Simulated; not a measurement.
# H_i in AlP: formation energy and charge states

An H interstitial, placed behind a P atom, on its antibonding side (H_i) in AlP (F4̄3m), in a supercell of 54 atoms. The energies are r²SCAN results of an electronic-structure code. Formation energies are given with chemical potentials of the pure elements. The solid line is the lowest formation energy, dotted lines continue each charge state, and the slope is the charge.

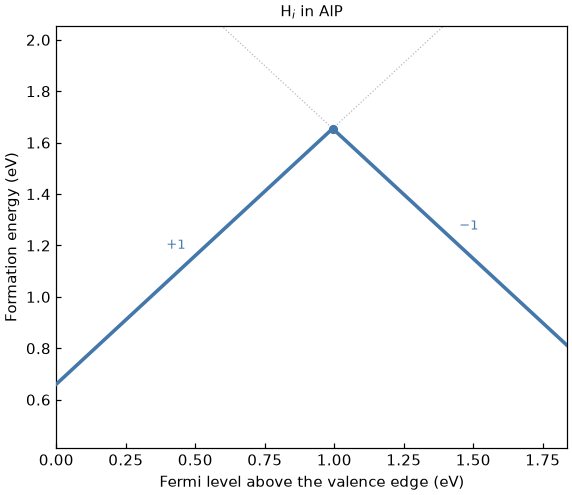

**Which charge state is the lowest with the Fermi level 0.4 eV above the valence edge, and what does the defect cost there?** +1, at 1.06 eV.

**Where is the level ε(+1/−1)?** 0.99 eV above the valence edge, which is 0.84 eV below the conduction edge.

Charge states from +1 to −1 were run. Only this site was run; in some charge states another one may be lower. The corrections for finite cell size reach 0.22 eV. The gap is 1.84 eV in r²SCAN, as a rule still less than the measured one. H is taken from the pure element. If one of its compounds is more stable under these conditions, the defect costs more, by the same amount in every charge state.

Unless a measurement is named, the values are calculated.

Wall times in the study that this comes from, which may hold more runs than are used here, all on 4 threads of Arm Neoverse V1, shared host:

| run | level | formula | atoms | charge | k-mesh | cutoff | runs | wall time |
| --- | --- | --- | --- | --- | --- | --- | --- | --- |
| relaxation of atoms | r2SCAN | Al27P27H | 55 | -1 | 2×2×2 | 500 eV | 1 | 9 min |
| relaxation of atoms | r2SCAN, spin-polarised | Al27P27H | 55 | 0 | 2×2×2 | 500 eV | 1 | 15 min |
| relaxation of atoms | r2SCAN | Al27P27H | 55 | +1 | 2×2×2 | 500 eV | 1 | 9.1 min |
| relaxation of atoms | r2SCAN | AlP | 2 | 0 | 6×6×6 | 500 eV | 1 | 1.8 s |
| SCF, from a saved state | r2SCAN | Al27P27H | 55 | -1 | 2×2×2 | 500 eV | 1 | 56 s |
| SCF, from a saved state | r2SCAN, spin-polarised | Al27P27H | 55 | 0 | 2×2×2 | 500 eV | 2 | 3.6 to 36 min each |
| SCF and fields at the nuclei, from a saved state | r2SCAN, spin-polarised | Al27P27H | 55 | 0 | 2×2×2 | 500 eV | 1 | 2 min |
| SCF, from a saved state | r2SCAN | Al27P27H | 55 | +1 | 2×2×2 | 500 eV | 1 | 49 s |
| SCF and bands | r2SCAN | AlP | 2 | 0 | 6×6×6 | 500 eV | 1 | 2.7 s |
| place-levels (post-processing) | r2SCAN | Al27P27H | 55 | 0 | – | – | 1 | 0.35 s |

Each time is that of one step. Some steps read the files of earlier runs, which need not all be listed here.
